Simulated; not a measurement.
**H₂BrO (doublet): trial inputs and their diagnosis at distance Br1–H2 along a hydrogen transfer = 1.519 Å**

2 inputs are run for H₂BrO (doublet) as typed; the log has to tell whether the result can be used and what must change.

Computed with an electronic-structure code, Gaussian basis. Level: the settings change from run to run.

## 1. The system

The geometry derives from fragments relaxed apart (PBE0/def2-TZVP) and kept rigid, so it is no stationary point. A hydrogen atom is moved between rigid fragments. No spin-orbit coupling is included. The filled d shell of Br counts as core when cores are frozen.

4 atoms, charge 0, spin multiplicity 2.

Atoms are counted from 1 here; the program's logs count them from 0.

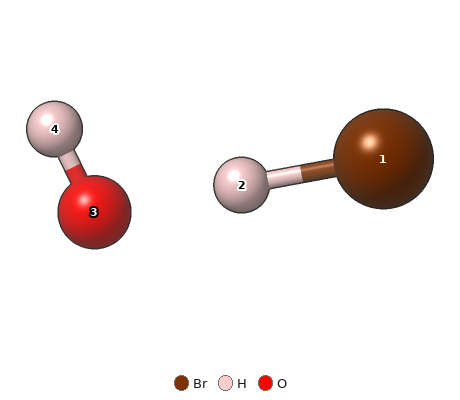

The geometry (bromine brown, hydrogen pink, oxygen red); atoms are numbered from 1 in the order of the file.

## 2. Input 1

Contents of in.yaml:

```yaml
crystal:
  periodic: [false, false, false]
  atoms:
    - {symbol: Br, position_ang: [-3.761854, 0.444057, 0.000000]}
    - {symbol: H, position_ang: [-0.891400, 0.444057, 0.000000]}
    - {symbol: O, position_ang: [2.088657, 0.444057, 0.000000]}
    - {symbol: H, position_ang: [2.564595, -1.332169, 0.000000]}
basis:
  gaussian: {orbitals: STO-3G}
magnetization: {spin_polarized: false, initial_magnetization: 1}
hamiltonian: {pseudopotentials: {relativity: none}}
correlation: {active_space: {window: {electrons: 11, orbitals: 7}, fixed_orbitals: true}}
```

Command:

```
$ dft run in.yaml --threads 1 --pin off --events-out ev --progress --plain --max-ram 2393MiB
```

Log:

```text
Functional definition: HF
  name "HF"
  cite "Fock, Z. Phys. 61, 126 (1930) doi:10.1007/BF01340294"
  parent pbe
  exchange = exact_x
  correlation = 0
262 factors; integrals over basis functions are off by at most 2.1e-5 eV
mean field evaluation 1: about -71262.1309 eV, gradient 1.8e1 eV
mean field evaluation 2: about -71262.1243 eV, gradient 1.8e1 eV
mean field evaluation 4: about -71265.1357 eV, gradient 2.0e1 eV
mean field evaluation 8: about -71268.7650 eV, gradient 7.7e-1 eV
mean field evaluation 16: about -71258.8863 eV, gradient 1.3e1 eV
mean field evaluation 32: about -71268.5853 eV, gradient 2.5e-2 eV
mean field evaluation 64: about -71268.5879 eV, gradient 1.1e-4 eV
mean field evaluation 96: about -71268.3443 eV, gradient 4.4e0 eV
mean field evaluation 128: about -71265.1892 eV, gradient 6.5e0 eV
mean field evaluation 160: about -71262.1238 eV, gradient 1.8e1 eV
mean field -71268.76525510 eV, -2619.0788154207 hartree, gradient 1.8e-6 eV, S^2 0.750000; 14 other end points of the search recorded, 0 dependent functions left out
reference -71268.76525510 eV, -2619.0788154207 hartree; 23, 22 occupied and 2, 3 virtual orbitals, 262 factors
state -71273.24077056 eV, -2619.2432875803 hartree
Total energy: -71273.24077056 eV, -2619.2432875803 hartree
```

It took 1 s on 1 thread of Arm Neoverse V1, shared host.

What is wrong: The run converged, which proves nothing about the input. The coordinates are scaled by the bohr-ångström factor. The shortest distance is 1.84 Å, against 0.97 Å in the geometry of step 1. Its energy belongs to another geometry. Fix: restore the coordinates in ångström.

## 3. Input 2

Contents of in.yaml:

```yaml
crystal:
  periodic: [false, false, false]
  atoms:
    - {symbol: Br, position_ang: [-1.990715, 0.234988, 0.000000]}
    - {symbol: H, position_ang: [-0.471715, 0.234988, 0.000000]}
    - {symbol: O, position_ang: [1.105285, 0.234988, 0.000000]}
    - {symbol: H, position_ang: [1.357144, -0.704963, 0.000000]}
basis:
  gaussian: {orbitals: cc-pVDZ}
magnetization: {spin_polarized: false, initial_magnetization: 1}
correlation: {active_space: {ras: {orbitals: [7, 1, 28], electrons: 12, max_holes: 2, max_particles: 2}, fixed_orbitals: true}}
scf: {lower_state_search: off}
```

Same command.

Log:

```text
Functional definition: HF
  name "HF"
  cite "Fock, Z. Phys. 61, 126 (1930) doi:10.1007/BF01340294"
  parent pbe
  exchange = exact_x
  correlation = 0
these checks for a lower state are left out or cut short: stability, starts, cluster_reference, orbital_swaps, neighbouring_geometries, increment
531 factors; integrals over basis functions are off by at most 1.5e-3 eV
mean field evaluation 1: about -72057.7223 eV, gradient 4.4e1 eV
mean field evaluation 2: about -72057.7330 eV, gradient 4.4e1 eV
mean field evaluation 4: about -72063.4428 eV, gradient 2.3e1 eV
mean field evaluation 8: about -72065.3394 eV, gradient 1.4e0 eV
mean field evaluation 16: about -72065.3485 eV, gradient 4.6e-5 eV
mean field -72065.34848327 eV, -2648.3527091124 hartree, gradient 7.6e-7 eV, S^2 0.750000; 0 other end points of the search recorded, 0 dependent functions left out
reference -72065.34848327 eV, -2648.3527091124 hartree; 23, 22 occupied and 28, 29 virtual orbitals, 531 factors
Error: 12 electrons in 36 orbitals form no window around the highest filled level of the reference
```

Wall time 0.51 s (1 thread of Arm Neoverse V1, shared host).

Diagnosis: The run stopped with an error. The electron count of the restricted space is wrong. To mend it, count the correlated electrons again.

## 4. How the runs ended

```
input               level                ended                                                   cause    time
    1  CASCI(11,7)/STO-3G            converged  the coordinates are scaled by the bohr-ångström factor     1 s
    2        CISD/cc-pVDZ  stopped by an error     the electron count of the restricted space is wrong  0.51 s
```

1 converged, 1 stopped by an error. The input that converges on a wrong geometry or spin is the dangerous one: no error points at it, so geometry and ⟨S²⟩ have to be checked.
